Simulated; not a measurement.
## Single-point calculation, with input and output: Si

The run: single-point calculation of Si (slab, 18 atoms in the cell). Method and program: DFT r2SCAN, scalar-relativistic, plane waves, PAW, no spin polarisation.

The structure derives from a Materials Project entry. It belongs to a series of runs on one base structure; here: smearing: ['methfessel_paxton', 0.2]. Figures and captions count atoms from 1; the log counts them from 0 in places.

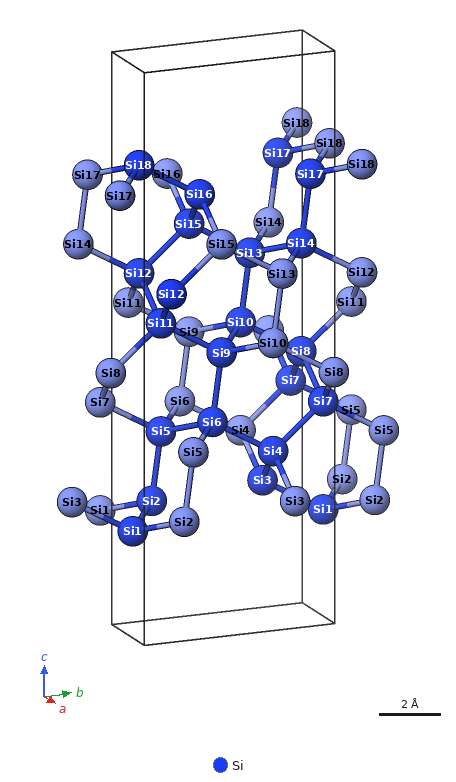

*The structure (ball-and-stick view of the cell of the calculation, with the vacuum cut short, seen slightly off an axis; neighbours outside the cell are drawn fainter; atoms are numbered from 1 in the order of the input). An atom can appear more than once, as a periodic image.*

Near neighbours in the periodic cell (some may lie outside the picture): Si has 3 Si at 2.35 to 2.37 Å; Si has 4 Si at 2.35 to 2.37 Å.

## Key numbers

| quantity | value |
| --- | --- |
| outcome | converged |
| electrons treated | 72 |
| free energy | −11496.3215 eV |
| work function, top face | 4.90 eV |
| work function, bottom face | 4.90 eV |
| Fermi energy | 0.451 eV |
| gap on the k-point mesh | none (metallic) |
| work function (upper face) | 4.90 eV |
| largest force (length of the vector) | 1.032 eV/Å |
| hardware | 2 threads of Intel Xeon (Granite Rapids), 192 GiB of memory available, shared host |
| wall time | 39 s (CPU time 76 s) |
| peak memory | 2.3 GiB |

## Notes

The program warns: the k-point mesh lowers the symmetry that the run can use.

## Input
```yaml
crystal:
  lattice:
    - [3.8319083593, 0.0, 0.0]
    - [-1.9159541796, 7.1576058301, 0.0]
    - [0.0, 0.0, 27.3702943358]
  atoms:
    - { symbol: Si, position: [0.5110620665, 0.0221241331, 0.2740197057] }
    - { symbol: Si, position: [0.0964175084, 0.1928350168, 0.2962733248] }
    - { symbol: Si, position: [0.3643307709, 0.7286615418, 0.3141777818] }
    - { symbol: Si, position: [0.850628379, 0.701256758, 0.3635419911] }
    - { symbol: Si, position: [0.1185416415, 0.2370832829, 0.3814464481] }
    - { symbol: Si, position: [0.7038970833, 0.4077941666, 0.4037000671] }
    - { symbol: Si, position: [0.9718103458, 0.9436206916, 0.4216045242] }
    - { symbol: Si, position: [0.4581079539, 0.9162159078, 0.4709687334] }
    - { symbol: Si, position: [0.7260212164, 0.4520424328, 0.4888731905] }
    - { symbol: Si, position: [0.3113766583, 0.6227533165, 0.5111268095] }
    - { symbol: Si, position: [0.5792899207, 0.1585798415, 0.5290312666] }
    - { symbol: Si, position: [0.0655875288, 0.1311750577, 0.5783954758] }
    - { symbol: Si, position: [0.3335007913, 0.6670015827, 0.5962999329] }
    - { symbol: Si, position: [0.9188562332, 0.8377124664, 0.6185535519] }
    - { symbol: Si, position: [0.1867694957, 0.3735389913, 0.6364580089] }
    - { symbol: Si, position: [0.6730671038, 0.3461342075, 0.6858222182] }
    - { symbol: Si, position: [0.9409803663, 0.8819607325, 0.7037266752] }
    - { symbol: Si, position: [0.5263358081, 0.0526716162, 0.7259802943] }
basis:
  ecutwfc: 500
kpoints:
  mp_grid: { grid: [7, 4, 1] }
hamiltonian:
  xc: r2scan
scf:
  occupations: { method: methfessel_paxton, width: 0.2 }
output:
  forces: true
  stress: true
  eigenvalues: true
efield:
  axis: 3
  dipole_correction: true
  ramp_width: 0.04
```

Launch command:
```bash
dft run input.yaml --threads 2 --pin off --max-ram 5120MiB --backend cpu --events-out ev --progress --plain --runs-dir out
```

## What the program printed
```
Warning: crystal.symmetry: narrowed to the stabiliser of the k-point mesh — unitary ops 2 → 1; excluded 1 operation that carries a point of the 7×4×1 mesh (shift [0, 0, 0]) off the mesh (the run samples exactly the mesh kpoints.mp_grid names, as under crystal.symmetry.detect: false, and its converged state has the mesh's symmetry, not the crystal's; ε∞, the Born charges and the force constants of a linear response (`dielectric:` by the response, `phonons.method: dfpt`) are averaged over those of the crystal's operations that the state keeps within a tolerance, where `mesh_tensors`, `unaveraged_element` or `gamma_mean_max_change_ev_ang2` stands beside them; a row that `dielectric.field_direction` solves alone is averaged likewise, with nothing beside; a Γ-centred mesh of equal divisions is mapped onto itself by every operation and keeps the whole group, as does a half-shifted one under kpoints.further_shifts: images)
Engine: dft, x86_64-unknown-linux-gnu
Pseudopotentials: kind: paw
Pseudopotential: Si, paw, valence charge 4, recommended cutoff 500 eV (meta_gga), Si.paw
Functional definition: r2SCAN
  parameter k0 = 0.174
  parameter k1 = 0.065
  parameter a1 = 4.9479
  exchange = r2scan_x(k0 = k0, k1 = k1, a1 = a1)
  correlation = r2scan_c
Crystal: 18 atoms, lattice volume = 750.693 Å³
Basis set: ecut = 500 eV, 18999 PW (Γ), exchange–correlation on 120×240×800 points (64 copies of the dense FFT grid, shifted against one another)
Bands: 54, of which v1, the nominal top of the filled ones, is band 36 counted from 1 (35 counted from 0)
Symmetry: 1 space group operations
k-points: 15 of 28 (time reversal used)
Non-local potential: Si, projectors of the file, l = 0: 2, l = 1: 2, l = 2: 2
PAW form: soft (Blöchl's): semilocal exchange-correlation on the pseudo side does not see the compensation charge
PAW frozen core: Si, regenerated for the run's functional (the file was generated under x = pbe(κ = 0.804, μ = 0.2195149727645171), c = pbe(β = 0.06672455060314922))
PAW one-centre angular grid: Si, 302 points (default); XC on 160 Gauss nodes
Initial density: superposition of atomic densities (neutral atoms: chi_scale 0, normalization atom), corrected by the library's trained network
Initial wavefunctions: pseudopotential atomic-orbital guess
Functional: x = r2scan, c = r2scan; τ floored in thin density (d = 2e-4 eV/Å³)
SCF iter   1: F=—  HF=-11496.186693 eV  |F-HF|=—  |Δ(HF+E_count)|=         —  Δρ=3.47e-3  dr2=1.12e-1  dr2_τ=9.30e-2  ethr=1.77e-3  p=-0.000 e·Å  D=-1.96e-14 V/Å  ΔV_dip=0.00 eV  dr2_dipole=1.20e-7  V_vac-E_F(+/−)=4.77/4.77 eV  ⟨swp⟩=8.9  Hψ=4896  notcnv=0
efield: sawtooth ramp at fractional position 0.9800 (placed from the atoms, in the widest stretch of the axis that holds none; the zero of the levels goes with the place), width 0.0400; the density the first Hamiltonian is built on has a dipole p = -0.000 e·Å; the dipole correction subtracts the counter field D = -1.96e-14 V/Å, which shifts the + side's vacuum level by +0.00 eV against the − side's; the planar-averaged density in the ramp window peaks in size at 1.9e-5 e/Å³
preconditioner: auto → LDOS  [insulator: Δε(μ)=0.145 eV  Ē_g=7.837 eV  σ=0.200 eV  W_gap=0.56  n_scr=84 (ndim 8)  ℏωp=11.5 eV  f_vac=0.433  D(μ)=3.70/eV (n_scr^D=14)  ε∞_Penn≈3.2  β→1.0]
SCF iter   2: F=—  HF=-11496.325963 eV  |F-HF|=—  |Δ(HF+E_count)|=   1.39e-1  S|Δr|=    0.00e0  Δρ=1.13e-3  dr2=3.86e-2  dr2_τ=1.69e-4  ethr=1.55e-4  p=-0.000 e·Å  D=-9.85e-6 V/Å  ΔV_dip=0.00 eV  dr2_dipole=7.71e-7  V_vac-E_F(+/−)=4.87/4.87 eV  ⟨swp⟩=2.0  Hψ=1422  notcnv=0  defer=18
SCF iter   3: F=—  HF=-11496.323228 eV  |F-HF|=—  |Δ(HF+E_count)|=   2.74e-3  S|Δr|=    0.00e0  Δρ=6.35e-4  dr2=1.42e-2  dr2_τ=5.88e-5  ethr=5.36e-5  p=-0.000 e·Å  D=-3.78e-6 V/Å  ΔV_dip=0.00 eV  dr2_dipole=6.10e-9  V_vac-E_F(+/−)=4.89/4.89 eV  ⟨swp⟩=2.1  Hψ=1100  notcnv=0  defer=18
SCF iter   4: F=—  HF=-11496.321562 eV  |F-HF|=—  |Δ(HF+E_count)|=   1.67e-3  S|Δr|=    0.00e0  Δρ=2.38e-4  dr2=1.14e-3  dr2_τ=4.25e-6  ethr=1.97e-5  p=-0.000 e·Å  D=-4.49e-6 V/Å  ΔV_dip=0.00 eV  dr2_dipole=4.40e-8  V_vac-E_F(+/−)=4.89/4.89 eV  ⟨swp⟩=2.0  Hψ=961  notcnv=0  defer=18
SCF iter   5: F=—  HF=-11496.321476 eV  |F-HF|=—  |Δ(HF+E_count)|=   8.57e-5  S|Δr|=    0.00e0  Δρ=8.14e-5  dr2=1.72e-4  dr2_τ=7.09e-7  ethr=1.58e-6  p=-0.000 e·Å  D=-4.08e-6 V/Å  ΔV_dip=0.00 eV  dr2_dipole=1.45e-9  V_vac-E_F(+/−)=4.90/4.90 eV  ⟨swp⟩=2.0  Hψ=1185  notcnv=0  defer=18
SCF iter   6: F=—  HF=-11496.321475 eV  |F-HF|=—  |Δ(HF+E_count)|=   1.75e-6  S|Δr|=    0.00e0  Δρ=3.16e-5  dr2=1.27e-5  dr2_τ=1.13e-7  ethr=2.39e-7  p=-0.000 e·Å  D=-1.78e-6 V/Å  ΔV_dip=0.00 eV  dr2_dipole=4.41e-10  V_vac-E_F(+/−)=4.90/4.90 eV  ⟨swp⟩=2.0  Hψ=1122  notcnv=0  defer=18
SCF iter   7: F=—  HF=-11496.321529 eV  |F-HF|=—  |Δ(HF+E_count)|=   5.42e-5  S|Δr|=    0.00e0  Δρ=1.06e-5  dr2=1.81e-6  dr2_τ=1.01e-8  ethr=1.76e-8  p=-0.000 e·Å  D=-8.26e-7 V/Å  ΔV_dip=0.00 eV  dr2_dipole=2.63e-10  V_vac-E_F(+/−)=4.90/4.90 eV  ⟨swp⟩=2.0  Hψ=1256  notcnv=0  defer=24
SCF iter   8: F=—  HF=-11496.321530 eV  |F-HF|=—  |Δ(HF+E_count)|=   1.39e-6  S|Δr|=    0.00e0  Δρ=3.57e-6  dr2=2.52e-7  dr2_τ=1.93e-9  ethr=2.52e-9  p=0.000 e·Å  D=1.66e-7 V/Å  ΔV_dip=-0.00 eV  dr2_dipole=1.77e-11  V_vac-E_F(+/−)=4.90/4.90 eV  ⟨swp⟩=2.1  Hψ=1190  notcnv=0  defer=24
SCF iter   9: F=-11496.321530 eV  HF=-11496.321530 eV  |F-HF|=1.74e-8  |Δ(HF+E_count)|=   8.69e-8  S|Δr|=    0.00e0  Δρ=1.28e-6  dr2=2.42e-8  dr2_τ=2.01e-10  ethr=1.39e-10  p=-0.000 e·Å  D=-8.88e-8 V/Å  ΔV_dip=0.00 eV  dr2_dipole=4.70e-13  V_vac-E_F(+/−)=4.90/4.90 eV  ⟨swp⟩=17.8  Hψ=5177  notcnv=0
SCF 1 converged in 9 iterations: F = -11496.321530 eV  dr2 = 2.42e-8
  greatest PAW one-centre occupation: 0.662 electrons in one spin orbital (limit 2), on the Si atom at site 0 (counted from 0), in its partial waves of l = 0
```

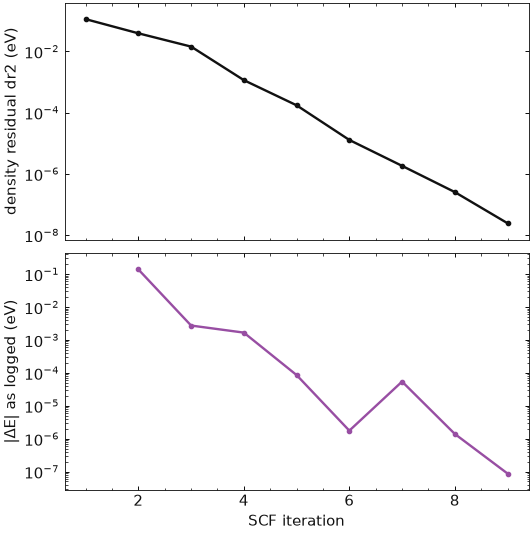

*Convergence of the self-consistent field: density residual dr2 and size of the energy change against the SCF iteration.*

The residual falls at every step.

```
SCF converged after 9 iterations
Stability not checked: this state was not tested for a lower state beside it, because cold or Methfessel-Paxton smearing, or corrected tetrahedra, fill the levels in a way that the test cannot read (fill_not_monotonic; see scf.lower_state_search)
Free energy (F): -11496.321530 eV
Harris-Foulkes:  -11496.321530 eV  (|F-HF|=1.74e-8)
Internal energy: -11496.340206 eV  (E = F + TS)
E sigma→0 (E₀):  -11496.326199 eV
Entropy (-TS):   0.018676 eV (1.038 meV/atom)
Fermi energy:    0.451039 eV
Step filling:    the computed levels leave a gap of 0.0024 eV = 0.0 smearing widths at the electron count; against every level under it full and every level over it empty, smearing changes F+E_penalty+E_count by +4.629 meV and its σ→0 estimate by -0.040 meV
Dipole field:    D = -0.000001 V/Å  (p = -0.000002 e·Å, saw-weighted, corrected)
Work function:   Φ+ = 4.9015 eV   Φ− = 4.9015 eV
Levels:          The Fermi level and band energies are counted from a zero that moves with the ramp; work functions are not
--- Per-component energies (eV) ---
  E_band       = -339.202934
  E_kinetic    = 710.942855
  E_local      = -20917.572813  (includes V_loc(G=0)·N_el)
  E_nonlocal   = 448.112955
  E_hartree    = 10154.521332
  E_xc         = -917.186514
  E_vxc        = -882.844451  (∫ρ·V_xc dr)
  E_paw        = -9348.833130  (= ΣΔE_a)
  E_vpaw       = -42.589417  (= ΣTr[D̂ρ^β])
  E_aug_tail   = 0.000080  (compensation charges beyond the density's cutoff)
  E_vtau       = 35.699044  (kinetic-family band-sum trace: ∫τ·v_τ [+ j·A + Jᵃ·Aᵃ] dr)
  E_efield     = 0.000000  (sawtooth field / dipole correction)
  E_vefield    = 0.000000  (∫n·V_field dr)
  E_ewald      = 8375.050823
  E_core_change = -1.375794  (= ΣΔE_core)
  E_smearing   = 0.018676  (= −TS)
  E_closure    = 0.000000  (closes the sum)
  Σ components = -11496.321530   (vs F -11496.321530, Δ=0.00e0)
--- Forces (eV/Å), atoms counted from 1 ---
  atom   1  Si     0.00132564     0.17961030     1.01577845
  atom   2  Si     0.00483253    -0.49205397    -0.40020807
  atom   3  Si    -0.01050314     0.38628988    -0.04339383
  atom   4  Si     0.00259374    -0.11173451    -0.46856429
  atom   5  Si     0.01134963    -0.09012753     0.00504629
  atom   6  Si    -0.00666311     0.00625639    -0.10603272
  atom   7  Si    -0.00306510     0.13912873    -0.02360339
  atom   8  Si     0.00115812    -0.04782560    -0.00307301
  atom   9  Si     0.00492468    -0.01853949     0.02965730
  atom  10  Si    -0.00492502     0.01850361    -0.02962871
  atom  11  Si    -0.00115730     0.04786142     0.00305376
  atom  12  Si     0.00306545    -0.13908964     0.02360128
  atom  13  Si     0.00666289    -0.00628302     0.10603199
  atom  14  Si    -0.01135128     0.09010898    -0.00503303
  atom  15  Si    -0.00259373     0.11173851     0.46854395
  atom  16  Si     0.01050468    -0.38627712     0.04339157
  atom  17  Si    -0.00483146     0.49205142     0.40020698
  atom  18  Si    -0.00132432    -0.17961634    -1.01577749
  max |Σ_I F_I| component: 2.95e-6 eV/Å
--- Stress (GPa, compression-positive) ---
       -0.192379       0.025212      -0.002782
        0.025212      -2.306797       0.045457
       -0.002782       0.045457      -0.756953
  P = ⅓ Tr σ = -1.0854 GPa (-10.854 kbar)
--- Band table (eV; the first three rows and the last of 15) ---
  k-point 0: bands = ["-12.0207", "-11.4498", "-10.6499", "-9.8051", "-9.7604", "-9.6447", "-9.3458", "-9.1861", "-9.1276", "-6.6435", "-6.5124", "-6.4500", "-5.8578", "-5.5763", "-5.1588", "-3.7783", "-3.2256", "-2.9121", "-2.6038", "-1.9869", "-1.9781", "-1.9769", "-1.6332", "-1.6087", "-1.5476", "-1.4910", "-1.1392", "-1.1291", "-1.0266", "-1.0038", "-0.6498", "-0.3733", "-0.2771", "-0.0541", "0.3995", "0.7643", "1.3050", "1.5724", "1.7744", "1.9376", "2.0181", "2.1983", "2.2496", "2.4263", "2.6559", "2.7093", "3.1253", "3.1304", "3.1734", "3.3371", "3.3578", "4.0290", "4.0923", "4.1144"]
  k-point 1: bands = ["-11.8572", "-11.2959", "-10.6241", "-10.5061", "-10.1503", "-9.7946", "-9.5000", "-8.8053", "-8.3808", "-7.1279", "-6.5517", "-6.0359", "-5.6226", "-5.1401", "-4.5721", "-3.8968", "-3.6358", "-3.0195", "-2.4619", "-2.3792", "-2.3724", "-2.0314", "-1.9251", "-1.6873", "-1.4057", "-1.3471", "-1.3385", "-1.0984", "-1.0787", "-0.8945", "-0.6458", "-0.6326", "-0.3332", "-0.1798", "0.1482", "0.7301", "0.9114", "1.2550", "1.5091", "1.6397", "1.9175", "2.3115", "2.4977", "2.6398", "2.7920", "3.2593", "3.2918", "3.4111", "3.6460", "3.6762", "3.9534", "4.0928", "4.0998", "4.3472"]
  k-point 2: bands = ["-11.3863", "-11.3641", "-10.9003", "-10.7824", "-10.2337", "-10.1016", "-9.5266", "-8.6037", "-7.7203", "-7.6648", "-6.5788", "-5.5445", "-5.0903", "-4.6627", "-4.2192", "-3.9793", "-3.7430", "-3.7281", "-3.1098", "-2.5970", "-2.5075", "-2.0795", "-2.0465", "-1.9886", "-1.4419", "-1.3443", "-1.1947", "-0.9192", "-0.8254", "-0.7258", "-0.4940", "-0.4130", "-0.3327", "-0.1991", "-0.1807", "0.1153", "0.2508", "1.1359", "1.1728", "1.4464", "1.7957", "2.4723", "2.9047", "3.1838", "3.2427", "3.2658", "3.4246", "3.5845", "3.8607", "3.8933", "4.0822", "4.0828", "4.1136", "4.1241"]
  k-point 14: bands = ["-10.4394", "-9.9638", "-9.3649", "-8.8452", "-8.5235", "-8.4169", "-8.3985", "-8.2354", "-8.0932", "-7.3100", "-7.1826", "-6.9879", "-6.7402", "-6.6078", "-6.4902", "-6.0051", "-5.2119", "-4.4944", "-4.1558", "-3.7385", "-3.6021", "-3.4340", "-3.2251", "-2.9783", "-2.6869", "-2.5190", "-2.2349", "-2.0189", "-1.8034", "-1.6741", "-1.6268", "-1.5588", "-1.5015", "-0.6164", "-0.5984", "0.2513", "0.3449", "0.9574", "1.0384", "2.1602", "2.2585", "2.3308", "2.5750", "2.9929", "3.1490", "3.3960", "3.5310", "3.6614", "3.9536", "4.1154", "4.1528", "4.3217", "4.4038", "4.5333"]
```

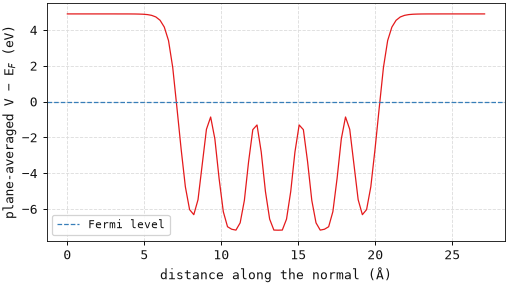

*Plane average of the electrostatic potential energy of an electron across the cell, from the Fermi level.*

The vacuum level lies 4.90 eV above the Fermi level.

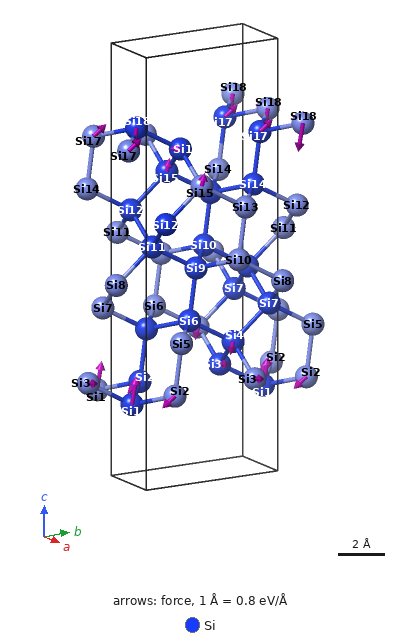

*Forces on the atoms as pink arrows (ball-and-stick view of the cell of the calculation, with the vacuum cut short, seen slightly off an axis; neighbours outside the cell are drawn fainter; atoms are numbered from 1 in the order of the input); the smallest are left out.*

The largest act on Si1, Si18 (1.03 eV/Å); Si2, Si17 (0.63 eV/Å); Si4, Si15 (0.48 eV/Å); Si3, Si16 (0.39 eV/Å). The geometry is not a stationary point of this energy.
